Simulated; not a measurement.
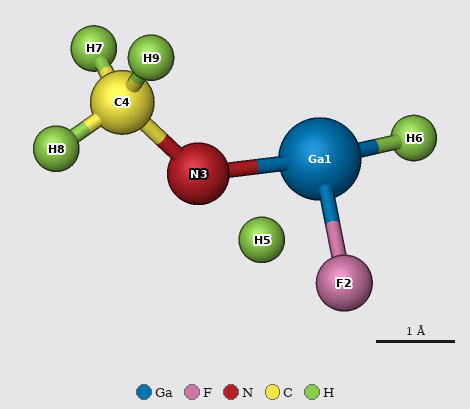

Figure 1. The input geometry (ball-and-stick view, seen at a tilt; atoms are numbered from 1 in the order of the input). Sticks mark near contacts. Bond lengths as drawn: C–H 1.09 to 1.10 Å, C–N 1.45 Å, F–Ga 2.13 Å, Ga–H 1.58 Å and Ga–N 1.82 Å.

## Run report: CH$_{5}$FGaN, geometry relaxation

CH$_{5}$FGaN, computed with RKS PBE0-D4/def2-SVP.

The input holds or restrains some coordinates. Figures and captions count atoms from 1; the log counts them from 0 in places.

Input file:
```yaml
crystal:
  periodic: [false, false, false]
  atoms:
    - {symbol: Ga, position_ang: [-1.074500, -0.859900, 0.928000]}
    - {symbol: F, position_ang: [-0.699100, -2.173000, -0.702400]}
    - {symbol: N, position_ang: [0.367100, -0.171800, 0.062100]}
    - {symbol: C, position_ang: [0.802400, 1.167800, -0.290700]}
    - {symbol: H, position_ang: [-0.008100, -1.177800, -0.738600]}
    - {symbol: H, position_ang: [-2.231000, -1.331300, 1.891800]}
    - {symbol: H, position_ang: [0.852200, 1.813500, 0.590300]}
    - {symbol: H, position_ang: [1.814600, 1.082800, -0.691000]}
    - {symbol: H, position_ang: [0.176500, 1.649600, -1.049500]}
basis:
  gaussian: {orbitals: def2-SVP}
hamiltonian: {xc: pbe0, dispersion: d4}
relax: {f_tol: 0.04, max_steps: 150, escape_saddle: false, constraints: [{distance: [1, 4]}, {distance: [0, 1]}, {distance: [2, 4]}]}
```

Launched with:
```bash
dft run in.yaml --threads 4 --pin off --events-out ev --progress --plain --max-ram 9574MiB
```

Log:
```
Functional definition: PBE0
  name "PBE0"
  cite "Adamo & Barone, J. Chem. Phys. 110, 6158 (1999) doi:10.1063/1.478522"
  cite "Perdew, Burke & Ernzerhof, Phys. Rev. Lett. 77, 3865 (1996) doi:10.1103/PhysRevLett.77.3865"
  parent pbe
  parameter a = 0.25
  parameter kappa = 0.804
  parameter beta = 0.06672455060314922
  exchange = (1 - a)*pbe_x(kappa = kappa, mu = beta*pi^2/3) + a*exact_x
  correlation = pbe_c(beta = beta)
1084 factors; integrals over basis functions are off by at most 3.3e-4 eV
mean field evaluation 1: about -57669.5773 eV, gradient 6.5e1 eV
mean field evaluation 2: about -57607.7151 eV, gradient 1.5e2 eV
mean field evaluation 4: about -57678.5396 eV, gradient 1.5e1 eV
mean field evaluation 8: about -57678.9402 eV, gradient 4.3e-1 eV
mean field evaluation 16: about -57678.9406 eV, gradient 1.2e-5 eV
mean field -57678.94060211 eV, -2119.6619709374 hartree, gradient 1.2e-5 eV, S^2 0.000000; 0 other end points of the search recorded, 0 dependent functions left out
the calculation of the forces begins
reference -57678.94063137 eV, -2119.6619720125 hartree; 29, 29 occupied and 70, 70 virtual orbitals, 1084 factors
relax step   1: F+E_penalty+E_count = -57679.06543489 eV  Δ(F+E_penalty+E_count) = +0.000e0 eV  max|allowed force component| = 1.439e0 eV/Å  Δτ_max = 0.0000 Å  (29 SCF iters, accepted)
  distance F 1 - H 4 held at 1.212112 Å   reaction = -4.9866e-1 eV/Å
  distance Ga 0 - F 1 held at 2.126819 Å   reaction = +1.2665e0 eV/Å
  distance N 2 - H 4 held at 1.339377 Å   reaction = +1.6114e0 eV/Å
these checks for a lower state are left out or cut short: starts, cluster_reference, orbital_swaps, neighbouring_geometries, increment
1084 factors; integrals over basis functions are off by at most 3.7e-4 eV
mean field -57679.03393904 eV, -2119.6654010062 hartree, gradient 1.4e-5 eV, S^2 0.000000; 0 other end points of the search recorded, 0 dependent functions left out
the calculation of the forces begins
reference -57679.03396822 eV, -2119.6654020785 hartree; 29, 29 occupied and 70, 70 virtual orbitals, 1084 factors
relax step   2: F+E_penalty+E_count = -57679.15944877 eV  Δ(F+E_penalty+E_count) = -9.401e-2 eV  max|allowed force component| = 7.124e-1 eV/Å  Δτ_max = 0.0663 Å  (31 SCF iters, accepted)
  distance F 1 - H 4 held at 1.212112 Å   reaction = -5.0103e-1 eV/Å
  distance Ga 0 - F 1 held at 2.126819 Å   reaction = +1.2626e0 eV/Å
  distance N 2 - H 4 held at 1.339377 Å   reaction = +1.3167e0 eV/Å
these checks for a lower state are left out or cut short: starts, cluster_reference, orbital_swaps, neighbouring_geometries, increment
1084 factors; integrals over basis functions are off by at most 3.7e-4 eV
mean field -57679.07117736 eV, -2119.6667694893 hartree, gradient 8.9e-6 eV, S^2 0.000000; 0 other end points of the search recorded, 0 dependent functions left out
the calculation of the forces begins
reference -57679.07120646 eV, -2119.6667705586 hartree; 29, 29 occupied and 70, 70 virtual orbitals, 1084 factors
relax step   3: F+E_penalty+E_count = -57679.19717763 eV  Δ(F+E_penalty+E_count) = -3.773e-2 eV  max|allowed force component| = 3.850e-1 eV/Å  Δτ_max = 0.0618 Å  (31 SCF iters, accepted)
  distance F 1 - H 4 held at 1.212112 Å   reaction = -4.1534e-1 eV/Å
  distance Ga 0 - F 1 held at 2.126819 Å   reaction = +1.1278e0 eV/Å
  distance N 2 - H 4 held at 1.339377 Å   reaction = +1.2031e0 eV/Å
these checks for a lower state are left out or cut short: starts, cluster_reference, orbital_swaps, neighbouring_geometries, increment
1084 factors; integrals over basis functions are off by at most 3.7e-4 eV
mean field evaluation 32: about -57678.6340 eV, gradient 1.8e1 eV
mean field -57679.10389664 eV, -2119.6679719009 hartree, gradient 1.1e-5 eV, S^2 0.000000; 0 other end points of the search recorded, 0 dependent functions left out
the calculation of the forces begins
reference -57679.10392572 eV, -2119.6679729693 hartree; 29, 29 occupied and 70, 70 virtual orbitals, 1084 factors
relax step   4: F+E_penalty+E_count = -57679.22929818 eV  Δ(F+E_penalty+E_count) = -3.212e-2 eV  max|allowed force component| = 3.988e-1 eV/Å  Δτ_max = 0.2000 Å  (31 SCF iters, accepted)
  distance F 1 - H 4 held at 1.212112 Å   reaction = -2.8975e-1 eV/Å
  distance Ga 0 - F 1 held at 2.126819 Å   reaction = +1.1968e0 eV/Å
  distance N 2 - H 4 held at 1.339377 Å   reaction = +1.7190e0 eV/Å
these checks for a lower state are left out or cut short: starts, cluster_reference, orbital_swaps, neighbouring_geometries, increment
1084 factors; integrals over basis functions are off by at most 3.6e-4 eV
mean field -57679.11049371 eV, -2119.6682143386 hartree, gradient 2.1e-5 eV, S^2 0.000000; 0 other end points of the search recorded, 0 dependent functions left out
the calculation of the forces begins
reference -57679.11052289 eV, -2119.6682154110 hartree; 29, 29 occupied and 70, 70 virtual orbitals, 1084 factors
relax step   5: F+E_penalty+E_count = -57679.23575562 eV  Δ(F+E_penalty+E_count) = -6.457e-3 eV  max|allowed force component| = 2.582e-1 eV/Å  Δτ_max = 0.0805 Å  (31 SCF iters, accepted)
  distance F 1 - H 4 held at 1.212112 Å   reaction = -3.3062e-1 eV/Å
  distance Ga 0 - F 1 held at 2.126819 Å   reaction = +1.1569e0 eV/Å
  distance N 2 - H 4 held at 1.339377 Å   reaction = +1.2535e0 eV/Å
these checks for a lower state are left out or cut short: starts, cluster_reference, orbital_swaps, neighbouring_geometries, increment
1084 factors; integrals over basis functions are off by at most 3.6e-4 eV
mean field -57679.11384211 eV, -2119.6683373898 hartree, gradient 1.5e-5 eV, S^2 0.000000; 0 other end points of the search recorded, 0 dependent functions left out
the calculation of the forces begins
reference -57679.11387120 eV, -2119.6683384589 hartree; 29, 29 occupied and 70, 70 virtual orbitals, 1084 factors
relax step   6: F+E_penalty+E_count = -57679.23925128 eV  Δ(F+E_penalty+E_count) = -3.496e-3 eV  max|allowed force component| = 1.103e-1 eV/Å  Δτ_max = 0.0291 Å  (31 SCF iters, accepted)
  distance F 1 - H 4 held at 1.212112 Å   reaction = -3.1617e-1 eV/Å
  distance Ga 0 - F 1 held at 2.126819 Å   reaction = +1.1413e0 eV/Å
  distance N 2 - H 4 held at 1.339377 Å   reaction = +1.4415e0 eV/Å
these checks for a lower state are left out or cut short: starts, cluster_reference, orbital_swaps, neighbouring_geometries, increment
1084 factors; integrals over basis functions are off by at most 3.6e-4 eV
mean field -57679.11468369 eV, -2119.6683683174 hartree, gradient 1.5e-5 eV, S^2 0.000000; 0 other end points of the search recorded, 0 dependent functions left out
the calculation of the forces begins
reference -57679.11471274 eV, -2119.6683693851 hartree; 29, 29 occupied and 70, 70 virtual orbitals, 1084 factors
relax step   7: F+E_penalty+E_count = -57679.24011820 eV  Δ(F+E_penalty+E_count) = -8.669e-4 eV  max|allowed force component| = 2.369e-2 eV/Å  Δτ_max = 0.0241 Å  (30 SCF iters, accepted)
  distance F 1 - H 4 held at 1.212112 Å   reaction = -3.0526e-1 eV/Å
  distance Ga 0 - F 1 held at 2.126819 Å   reaction = +1.1341e0 eV/Å
  distance N 2 - H 4 held at 1.339377 Å   reaction = +1.4292e0 eV/Å
1084 factors; integrals over basis functions are off by at most 3.6e-4 eV
mean field evaluation 64: about -57677.4995 eV, gradient 2.6e1 eV
```

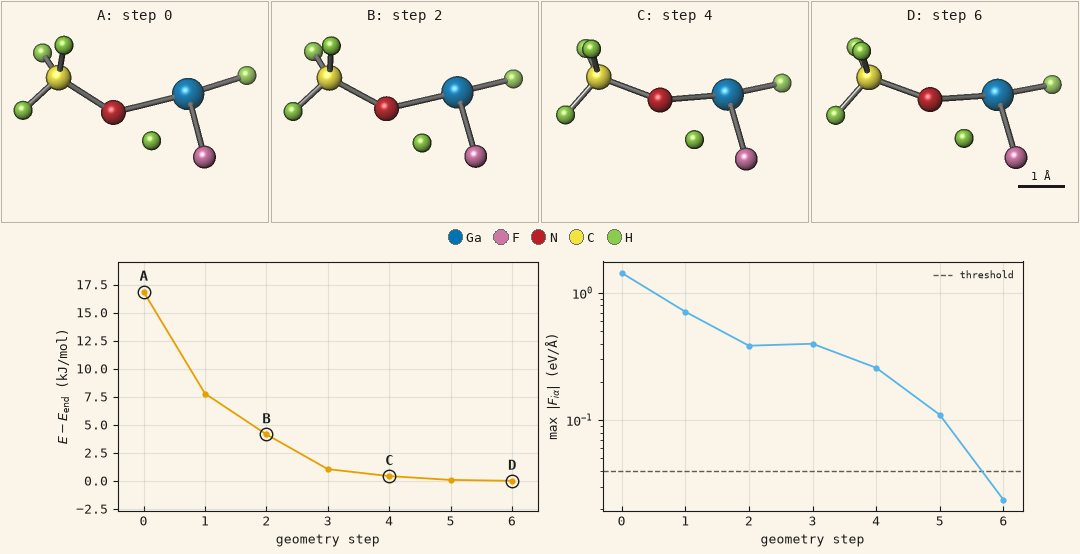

Figure 2. Frames of the restrained relaxation (ball-and-stick view, seen at a tilt) above the curves, on which the letters mark them (the first geometry is step 0 here and step 1 in the log).

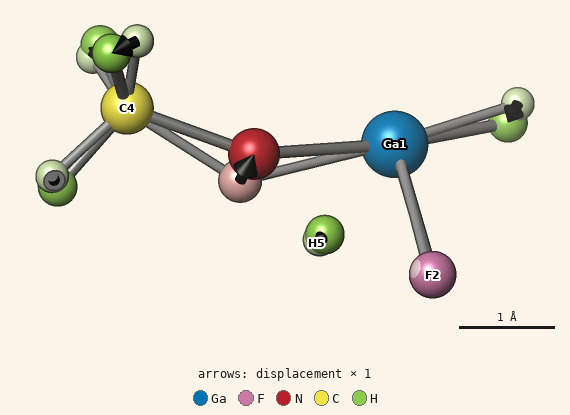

Figure 3. Start (faint) and end (solid) with the displacements as black arrows, at true length (ball-and-stick view, seen at a tilt). The two geometries are laid on each other by the best rigid fit. N3 moves most after the best rigid fit: 0.38 Å. Largest moves by element: N 0.38 Å, H 0.32 Å, F 0.04 Å, Ga 0.03 Å, C 0.01 Å. Among the contacts that change: Ga1–N3 1.817 → 1.738 Å, Ga1–H6 1.578 → 1.530 Å, N3–C4 1.452 → 1.425 Å, C4–H8 1.092 → 1.106 Å. Among the angles that change: Ga1–N3–C4 134.7° → 144.4°, N3–C4–H8 107.2° → 111.4°, H7–C4–H9 108.9° → 106.7°. After 6 geometry steps the energy has fallen by 16.9 kJ/mol. Largest force component: 1.4 eV/Å at the start, 0.024 eV/Å at the end. (Atoms are counted from 1 in the order of the input.)

```
mean field -57679.11468369 eV, -2119.6683683174 hartree, gradient 1.5e-5 eV, S^2 0.000000; 1 other end points of the search recorded, 0 dependent functions left out
the calculation of the forces begins
reference -57679.11471274 eV, -2119.6683693851 hartree; 29, 29 occupied and 70, 70 virtual orbitals, 1084 factors
Total energy: -57679.24014726 eV, -2119.6729790185 hartree
Atom 0 at    -1.051613    -0.871851     0.946188 Å, force     0.163931    -0.724856    -0.854779 eV/Å
Atom 1 at    -0.716557    -2.202050    -0.679133 Å, force    -0.338333     0.449127     0.901207 eV/Å
Atom 2 at     0.055040    -0.040571    -0.104495 Å, force    -0.164889    -1.209357    -0.745568 eV/Å
Atom 3 at     0.789262     1.165821    -0.292097 Å, force     0.018470     0.023695    -0.009756 eV/Å
Atom 4 at    -0.094494    -1.169868    -0.808952 Å, force     0.314068     1.464043     0.719198 eV/Å
Atom 5 at    -2.007445    -1.427009     2.003404 Å, force     0.009943     0.004607    -0.008861 eV/Å
Atom 6 at     0.707023     1.863982     0.558337 Å, force    -0.008674    -0.006995     0.004607 eV/Å
Atom 7 at     1.867691     0.963946    -0.433255 Å, force     0.002246     0.000248    -0.001303 eV/Å
Atom 8 at     0.451194     1.717500    -1.189997 Å, force     0.003238    -0.000513    -0.004745 eV/Å
Dipole moment:    -0.129582     0.345710     0.483040 e Å
```

Trajectory as extended XYZ (Å, eV, eV/Å), 7 frames, from step=1 to step=7:
```
9
Properties=species:S:1:pos:R:3:forces:R:3 step=1 energy=-57679.06543
Ga   -1.0745   -0.8599    0.9280    0.8479  -0.2984  -1.1730
F    -0.6991   -2.1730   -0.7024   -0.6241   0.4317   0.9549
N     0.3671   -0.1718    0.0621   -1.8907  -1.2270  -0.5168
C     0.8024    1.1678   -0.2907   -0.1439  -1.0410   0.4357
H    -0.0081   -1.1778   -0.7386    1.0620   1.3695   0.8609
H    -2.2310   -1.3313    1.8918    0.4937   0.1034  -0.3252
H     0.8522    1.8135    0.5903    0.0291   0.3070   0.1618
H     1.8146    1.0828   -0.6910    0.3890   0.1619  -0.1953
H     0.1765    1.6496   -1.0495   -0.1631   0.1929  -0.2030
9
Properties=species:S:1:pos:R:3:forces:R:3 step=2 energy=-57679.15945
Ga   -1.0916   -0.8315    0.9184    0.7188  -0.5381  -1.2301
F    -0.7377   -2.1541   -0.7091   -0.3981   0.2862   0.9213
N     0.3145   -0.1661    0.0482   -0.9836  -0.8525  -0.5909
C     0.7965    1.1587   -0.2845   -0.0295  -0.6886   0.2010
H     0.0386   -1.2233   -0.7265    0.4712   1.5239   0.8331
H    -2.1737   -1.3437    1.8924    0.1306   0.0494  -0.0730
H     0.8357    1.8223    0.5922    0.0093   0.0884   0.0569
H     1.8238    1.0769   -0.6711    0.1137   0.0691  -0.0498
H     0.1940    1.6606   -1.0600   -0.0323   0.0623  -0.0687
9
Properties=species:S:1:pos:R:3:forces:R:3 step=3 energy=-57679.19718
Ga   -1.0892   -0.8224    0.9016    0.1047  -0.8871  -0.7318
F    -0.7317   -2.1777   -0.6981   -0.3477   0.3977   0.8701
N     0.2585   -0.1496    0.0280   -0.1936  -0.5786  -1.0024
C     0.7933    1.1518   -0.2782    0.0272  -0.2631  -0.0019
H     0.0135   -1.2224   -0.7357    0.4427   1.4018   0.7607
H    -2.1233   -1.3426    1.8978   -0.0474  -0.0043   0.0419
H     0.8174    1.8244    0.5977    0.0023  -0.0345  -0.0153
H     1.8351    1.0627   -0.6387   -0.0411  -0.0039   0.0329
H     0.2266    1.6757   -1.0743    0.0529  -0.0281   0.0457
9
Properties=species:S:1:pos:R:3:forces:R:3 step=4 energy=-57679.22930
Ga   -1.0746   -0.8810    0.9341    0.5175  -0.4116  -1.1119
F    -0.6958   -2.2012   -0.6897   -0.4092   0.4330   0.9774
N     0.1037   -0.0564   -0.0578   -0.5717  -1.8078  -0.6841
C     0.7902    1.1575   -0.2913    0.1519   0.3988   0.0385
H    -0.0572   -1.1747   -0.7772    0.4104   1.5359   0.6943
H    -2.0570   -1.3887    1.9741   -0.1117  -0.1163   0.1033
H     0.7575    1.8434    0.5747    0.0279  -0.0010  -0.0403
H     1.8614    0.9828   -0.5149   -0.0671  -0.0048   0.0037
H     0.3719    1.7183   -1.1520    0.0520  -0.0262   0.0190
9
Properties=species:S:1:pos:R:3:forces:R:3 step=5 energy=-57679.23576
Ga   -1.0587   -0.8650    0.9311    0.1844  -0.7127  -0.8250
F    -0.7009   -2.2306   -0.6596   -0.3169   0.5574   0.8995
N     0.0593   -0.0493   -0.1246   -0.1222  -1.0073  -0.5851
C     0.7892    1.1745   -0.2905   -0.1343  -0.2582  -0.0626
H    -0.0829   -1.1973   -0.7997    0.3500   1.4510   0.5856
H    -2.0248   -1.3995    1.9906    0.0105   0.0010  -0.0128
H     0.7329    1.8427    0.5868   -0.0183  -0.0510  -0.0252
H     1.8591    0.9711   -0.4728    0.0547   0.0131   0.0137
H     0.4270    1.7533   -1.1614   -0.0078   0.0068   0.0119
9
Properties=species:S:1:pos:R:3:forces:R:3 step=6 energy=-57679.23925
Ga   -1.0570   -0.8686    0.9426    0.1928  -0.7161  -0.8717
F    -0.7103   -2.2077   -0.6730   -0.3535   0.4435   0.9011
N     0.0618   -0.0453   -0.1023   -0.1176  -1.1945  -0.8136
C     0.7910    1.1654   -0.2966   -0.0466  -0.0103   0.1103
H    -0.0859   -1.1770   -0.8034    0.3171   1.4805   0.7190
H    -2.0191   -1.4165    1.9969    0.0029  -0.0015  -0.0015
H     0.7155    1.8464    0.5675    0.0242   0.0465  -0.0035
H     1.8690    0.9721   -0.4534   -0.0199  -0.0246  -0.0148
H     0.4351    1.7311   -1.1783    0.0006  -0.0236  -0.0251
9
Properties=species:S:1:pos:R:3:forces:R:3 step=7 energy=-57679.24012
Ga   -1.0516   -0.8719    0.9462    0.1639  -0.7249  -0.8548
F    -0.7166   -2.2020   -0.6791   -0.3383   0.4491   0.9012
N     0.0550   -0.0406   -0.1045   -0.1649  -1.2094  -0.7456
C     0.7893    1.1658   -0.2921    0.0185   0.0237  -0.0098
H    -0.0945   -1.1699   -0.8090    0.3141   1.4640   0.7192
H    -2.0074   -1.4270    2.0034    0.0099   0.0046  -0.0089
H     0.7070    1.8640    0.5583   -0.0087  -0.0070   0.0046
H     1.8677    0.9639   -0.4333    0.0022   0.0002  -0.0013
H     0.4512    1.7175   -1.1900    0.0032  -0.0005  -0.0047
```

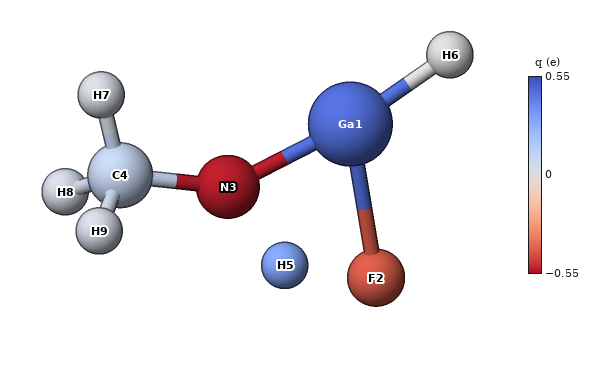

Figure 4. Mulliken charges, as the colour of each atom (ball-and-stick view, seen at a tilt; atoms are numbered from 1 in the order of the input). By element: Ga +0.45, F −0.41, N −0.52, C +0.09 and H −0.01 to +0.30 e.

Summary:

- outcome: converged under the restraints of the input
- total energy: −57679.2401 eV
- mean-field energy: −57679.1147 eV
- dispersion energy: −0.1254 eV
- SCF solution under orbital rotations: stable
- largest force (length of the vector) at the end, held atoms and coordinates included: 1.661 eV/Å
- dipole moment: 2.92 D
- hardware: 4 threads of Arm Neoverse V1, 23 GiB of memory available, shared host
- wall time: 13 s (CPU time 44 s)
- peak memory: 0.22 GiB
